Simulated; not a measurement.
## Electronic structure of CrAgS$_{2}$ in real space

```cif
data_structure
_symmetry_space_group_name_H-M 'P 1'
_symmetry_Int_Tables_number 1
_cell_length_a 3.5432
_cell_length_b 3.5432
_cell_length_c 20.3657
_cell_angle_alpha 90.000
_cell_angle_beta 90.000
_cell_angle_gamma 120.000
_cell_volume 221.42
loop_
_atom_site_label
_atom_site_type_symbol
_atom_site_fract_x
_atom_site_fract_y
_atom_site_fract_z
_atom_site_occupancy
Cr1 Cr 0.00000 0.00000 0.00078 1
Cr2 Cr 0.66667 0.33333 0.33411 1
Cr3 Cr 0.33333 0.66667 0.66745 1
Ag1 Ag 0.00000 0.00000 0.15418 1
Ag2 Ag 0.66667 0.33333 0.48751 1
Ag3 Ag 0.33333 0.66667 0.82085 1
S1 S 0.00000 0.00000 0.27338 1
S2 S 0.66667 0.33333 0.60671 1
S3 S 0.33333 0.66667 0.94004 1
S4 S 0.66667 0.33333 0.06640 1
S5 S 0.33333 0.66667 0.39973 1
S6 S 0.00000 0.00000 0.73306 1
```

Space group R3m; spin-polarised.

These are results of an electronic-structure code, DFT PBE, scalar-relativistic, plane waves, PAW, not measurements.

Core electrons are frozen (PAW), and the valence fields are smoothed inside the atomic spheres.

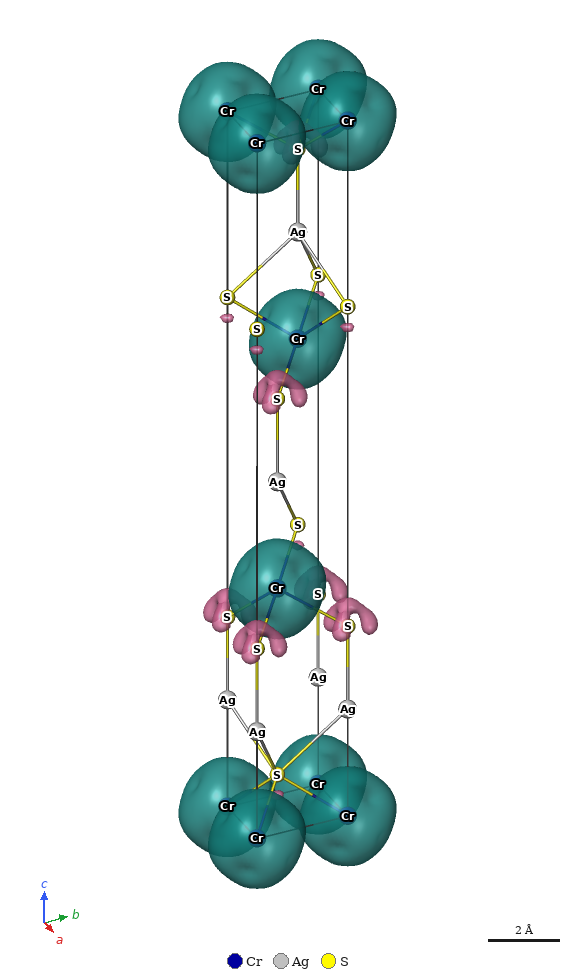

Figure 1. Isosurfaces of the spin density (up minus down) at +0.03 (teal) and −0.03 e/Å³ (pink), seen slightly off an axis. Sticks mark near contacts.

**Where is the spin, and how is it ordered?**

The spin density sits on Cr: +2.7 μB (×3) in one cell of 12 atoms, with smaller moments on S (up to −0.06 μB): parallel moments, as they must be, since the calculation's own cell holds one magnetic site. The cell of the calculation (4 atoms) carries 3.0 μB of net spin moment.

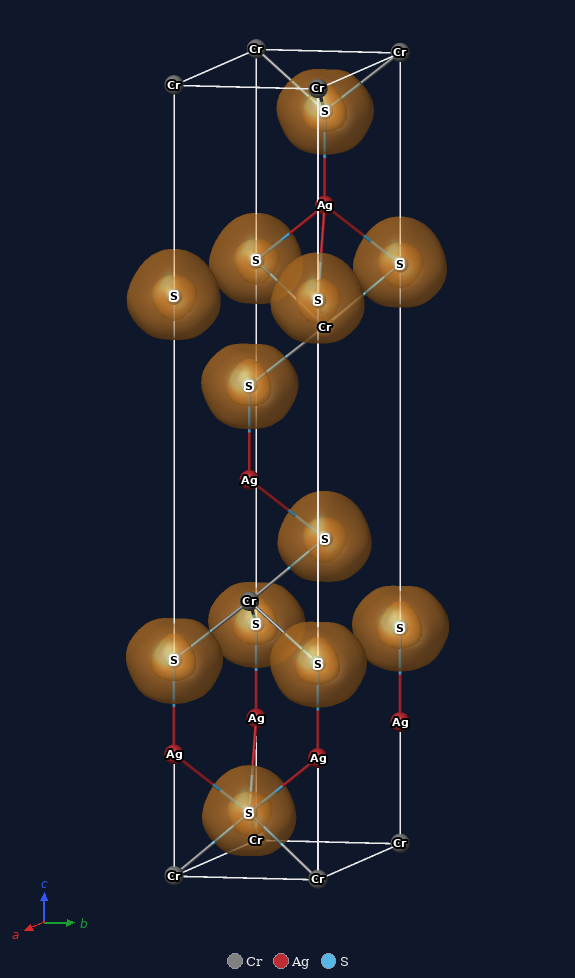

Figure 2. Isosurface of the electron localisation function at 0.7 (orange), seen at an oblique angle. Core shells and regions of very low density are left out. Sticks mark near contacts.

**Describe the localisation domains.**

The ELF exceeds this value in six regions wrapped around S (the valence shell of each), counted in one cell of 12 atoms. Any copies at cell faces, edges or corners count once.


Cr–S (2.39 Å): the ELF peaks at about 0.90 in the valence shell of S, 0.8 Å from its nucleus, and is about 0.55 at the midpoint. Ag–S (2.43 Å): the ELF peaks at about 0.90 in the valence shell of S, 0.8 Å from its nucleus, and is about 0.30 at the midpoint.

**Does the calculation make it a metal, or give it a gap?**

It is gapped, with a Kohn–Sham gap of 0.81 eV on the k-point mesh, an upper bound to the gap of this method.

Cost: the PBE single point behind this (4 atoms in its input) needed 2.5 min (wall time) on one thread of Arm Neoverse V1, with a peak memory of 0.79 GiB. Launch command: `dft run input.yaml --threads 1 --pin off --max-ram 2560MiB --backend cpu --events-out ev --progress --plain --runs-dir out`. The host was shared with other jobs. The program was a development build.
